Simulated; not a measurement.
**AlN (triplet): trial inputs and their diagnosis**

3 inputs are run for AlN (triplet) as typed; the log has to tell whether the result can be used and what must change.

Computed with an electronic-structure code, Gaussian basis. Level: the settings change from run to run.

17 further runs of the same task are left out: 7 that didn't finish, 10 set aside as unsound or not needed.

### 1 What is computed

The geometry is a PBE0/def2-TZVPD stationary point (not a proven minimum) of the parent state, kept for this charge and spin.

2 atoms, charge 0, spin multiplicity 3.

Atoms are counted from 1 here; the program's logs count them from 0.

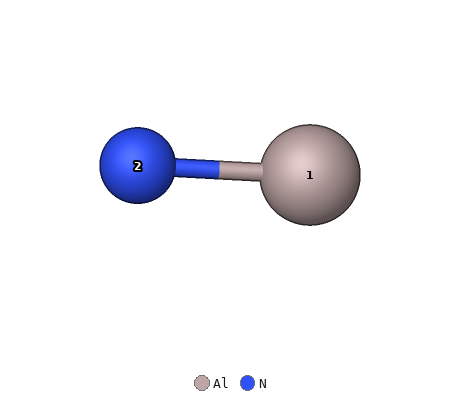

The geometry (aluminium light grey, nitrogen blue); atoms are numbered from 1 in the order of the file.

### 2 Input 1

File in.yaml:

```yaml
crystal:
  periodic: [false, false, false]
  atoms:
    - {symbol: Al, position_ang: [0.000000, 0.000000, 0.000000]}
    - {symbol: N, position_ang: [0.000000, 0.000000, 1.852000]}
basis:
  gaussian: {orbitals: aug-cc-pVDZ}
magnetization: {spin_polarized: false, initial_magnetization: 2}
correlation: {method: sc_nevpt2, electrons: outside_noble_gas, active_space: {window: {electrons: 5, orbitals: 4}}}
```

Launch:

```sh
> dft run in.yaml --threads 1 --pin off --events-out ev --progress --plain --max-ram 2393MiB
```

Output:

```text
Functional definition: HF
  name "HF"
  cite "Fock, Z. Phys. 61, 126 (1930) doi:10.1007/BF01340294"
  parent pbe
  exchange = exact_x
  correlation = 0
503 factors; integrals over basis functions are off by at most 8.6e-4 eV
mean field evaluation 1: about -8058.3918 eV, gradient 2.6e1 eV
mean field evaluation 2: about -8058.3921 eV, gradient 2.6e1 eV
mean field evaluation 4: about -8060.9523 eV, gradient 4.5e0 eV
mean field evaluation 8: about -8061.8760 eV, gradient 1.4e0 eV
mean field evaluation 16: about -8061.9431 eV, gradient 1.6e-6 eV
mean field evaluation 32: about -8053.3028 eV, gradient 3.4e1 eV
mean field evaluation 64: about -8057.2457 eV, gradient 2.9e-4 eV
mean field evaluation 96: about -8062.2017 eV, gradient 3.1e0 eV
mean field evaluation 128: about -8056.1403 eV, gradient 6.5e0 eV
mean field evaluation 160: about -8061.9337 eV, gradient 6.2e-1 eV
mean field -8062.53522366 eV, -296.2927044869 hartree, gradient 1.1e-6 eV, S^2 2.000000; 15 other end points of the search recorded, 0 dependent functions left out
reference -8062.53522366 eV, -296.2927044869 hartree; 11, 9 occupied and 39, 41 virtual orbitals, 503 factors
Error: 5 electrons in 4 orbitals form no window around the highest filled level of the reference
```

Wall time 1.4 s (1 thread of Arm Neoverse V2, shared host).

**Diagnosis.** The run stopped with an error. The active window can't be built from these electrons and orbitals. Cure: choose counts that fit the spin, the electrons and the basis.

### 3 Input 2

File in.yaml:

```yaml
crystal:
  periodic: [false, false, false]
  atoms:
    - {symbol: Al, position_ang: [0.000000, 0.000000, 0.000000]}
    - {symbol: N, position_ang: [0.000000, 0.000000, 1.852000]}
basis:
  gaussian: {orbitals: aug-cc-pVDZ, point_charges: [{charge: -1.00, position_ang: [2.647, -0.119, 0.304]}]}
magnetization: {spin_polarized: false, initial_magnetization: 2}
correlation: {method: sc_nevpt2, electrons: outside_noble_gas, active_space: {window: {electrons: 4, orbitals: 4}, states: [{multiplicity: 3, irrep: 12, weights: [1]}]}}
accuracy: high
```

Same command.

Output:

```text
Functional definition: HF
  name "HF"
  cite "Fock, Z. Phys. 61, 126 (1930) doi:10.1007/BF01340294"
  parent pbe
  exchange = exact_x
  correlation = 0
the irreps are read with x along [-0.000, -0.000, 1.000], y along [0.999, -0.045, 0.000] and z along [0.045, 0.999, 0.000] of the geometry given
897 factors; integrals over basis functions are off by at most 2.9e-9 eV
mean field evaluation 1: about -8059.5961 eV, gradient 2.7e1 eV
mean field evaluation 2: about -8059.5979 eV, gradient 2.7e1 eV
mean field evaluation 4: about -8062.1848 eV, gradient 9.0e0 eV
mean field evaluation 8: about -8063.1763 eV, gradient 1.8e0 eV
mean field evaluation 16: about -8063.3330 eV, gradient 9.0e-4 eV
mean field evaluation 32: about -8064.0358 eV, gradient 2.2e-8 eV
mean field evaluation 64: about -8063.3326 eV, gradient 1.8e-1 eV
mean field evaluation 96: about -8063.9938 eV, gradient 1.6e0 eV
mean field evaluation 128: about -8063.2437 eV, gradient 1.6e0 eV
mean field evaluation 160: about -8063.1593 eV, gradient 2.0e0 eV
mean field evaluation 192: about -8058.9147 eV, gradient 2.6e-2 eV
mean field -8064.03582186 eV, -296.3478504535 hartree, gradient 1.2e-8 eV, S^2 2.000000; 15 other end points of the search recorded, 0 dependent functions left out
reference -8064.03582186 eV, -296.3478504535 hartree; 11, 9 occupied and 39, 41 virtual orbitals, 897 factors
Error: the irrep 12 is not accepted for these orbitals, which take A', A'', or 1 to 2
```

Run time: 1.9 s. Hardware: 1 thread of Arm Neoverse V2, shared host.

Diagnosis: The run stopped with an error. The symmetry label isn't in the molecule's group. Fix: name an irrep that the log lists.

### 4 Input 3

File in.yaml:

```yaml
crystal:
  periodic: [false, false, false]
  atoms:
    - {symbol: Al, position_ang: [0.000000, 0.000000, 0.000000]}
    - {symbol: N, position_ang: [0.000000, 0.000000, 1.852000]}
basis:
  gaussian: {orbitals: aug-cc-pVTZ}
magnetization: {spin_polarized: false, initial_magnetization: 2}
correlation: {method: ccsdtq, electrons: all, diis_vectors: 12}
scf: {lower_state_search: full}
```

The command is unchanged.

Output:

```text
Functional definition: HF
  name "HF"
  cite "Fock, Z. Phys. 61, 126 (1930) doi:10.1007/BF01340294"
  parent pbe
  exchange = exact_x
  correlation = 0
1082 factors; integrals over basis functions are off by at most 2.1e-7 eV
mean field evaluation 1: about -8058.8515 eV, gradient 2.7e1 eV
mean field evaluation 2: about -8058.8549 eV, gradient 2.7e1 eV
mean field evaluation 4: about -8061.4416 eV, gradient 5.2e0 eV
mean field evaluation 8: about -8062.4338 eV, gradient 1.6e0 eV
mean field evaluation 16: about -8062.5070 eV, gradient 4.0e-3 eV
mean field evaluation 32: about -8063.0539 eV, gradient 5.4e-4 eV
mean field evaluation 64: about -8058.4393 eV, gradient 1.2e1 eV
mean field evaluation 96: about -8057.7624 eV, gradient 6.0e-4 eV
mean field evaluation 128: about -8062.7089 eV, gradient 5.2e0 eV
mean field evaluation 160: about -8056.4541 eV, gradient 8.5e0 eV
mean field evaluation 192: about -8045.6361 eV, gradient 2.7e1 eV
mean field evaluation 224: about -8057.2121 eV, gradient 3.0e1 eV
mean field evaluation 256: about -8062.5070 eV, gradient 3.3e-4 eV
mean field evaluation 288: about -8062.5064 eV, gradient 2.3e-1 eV
mean field evaluation 320: about -8054.2353 eV, gradient 3.3e0 eV
mean field evaluation 352: about -8054.3710 eV, gradient 5.6e-3 eV
mean field evaluation 384: about -8057.7624 eV, gradient 3.1e-3 eV
mean field evaluation 416: about -8062.4723 eV, gradient 1.8e0 eV
mean field evaluation 448: about -8062.4599 eV, gradient 1.3e0 eV
mean field evaluation 480: about -8058.4548 eV, gradient 1.2e0 eV
mean field evaluation 512: about -8057.2737 eV, gradient 3.4e0 eV
mean field evaluation 544: about -8057.9890 eV, gradient 2.8e-1 eV
mean field evaluation 576: about -8057.7624 eV, gradient 2.2e-2 eV
mean field evaluation 608: about -8058.2934 eV, gradient 5.6e-4 eV
mean field evaluation 640: about -8062.5070 eV, gradient 2.9e-6 eV
mean field -8063.05394282 eV, -296.3117670643 hartree, gradient 1.7e-6 eV, S^2 2.000000; 20 other end points of the search recorded, 0 dependent functions left out
mean field evaluation 672: about -8063.2191 eV, gradient 1.4e-2 eV
mean field evaluation 704: about -8063.2152 eV, gradient 1.3e-1 eV
determinant -8063.05394282 eV, -296.3117670643 hartree, with singles and doubles -8071.09837657 eV, -296.6073945519 hartree
determinant -8062.50695568 eV, -296.2916656578 hartree, with singles and doubles -8070.96307274 eV, -296.6024222279 hartree
determinant -8059.16362839 eV, -296.1688006459 hartree, with singles and doubles -8068.30776551 eV, -296.5048414871 hartree
determinant -8057.99035763 eV, -296.1256837407 hartree, with singles and doubles -8067.38758599 eV, -296.4710255136 hartree
determinant -8057.76236758 eV, -296.1173052612 hartree, with singles and doubles -8067.00050000 eV, -296.4568003658 hartree
determinant -8063.05394282 eV, -296.3117670643 hartree, with singles and doubles -8071.02683123 eV, -296.6047653093 hartree
determinant -8062.50695568 eV, -296.2916656578 hartree, with singles and doubles -8070.92656817 eV, -296.6010807097 hartree
Error: SIGTERM received: run cancelled behind 732 evaluations of the mean field
```

It took 91 s on 1 thread of Arm Neoverse V2, shared host.

What is wrong: The run was cut at its time limit. The job is too large for the time given. Cure: a smaller basis or space, or a lower level; a longer limit helps only where the log shows it near its end.

### 5 Summary

```csv
input,level,ended,cause,time
1,"NEVPT2(5,4)/aug-cc-pVDZ",stopped by an error,the active window can't be built from these electrons and orbitals,1.4 s
2,"NEVPT2(4,4)/aug-cc-pVDZ",stopped by an error,the symmetry label isn't in the molecule's group,1.9 s
3,CCSDTQ on ROHF/aug-cc-pVTZ,cut at its time limit,the job is too large for the time given,91 s
```

2 stopped by an error, 1 cut at its time limit.
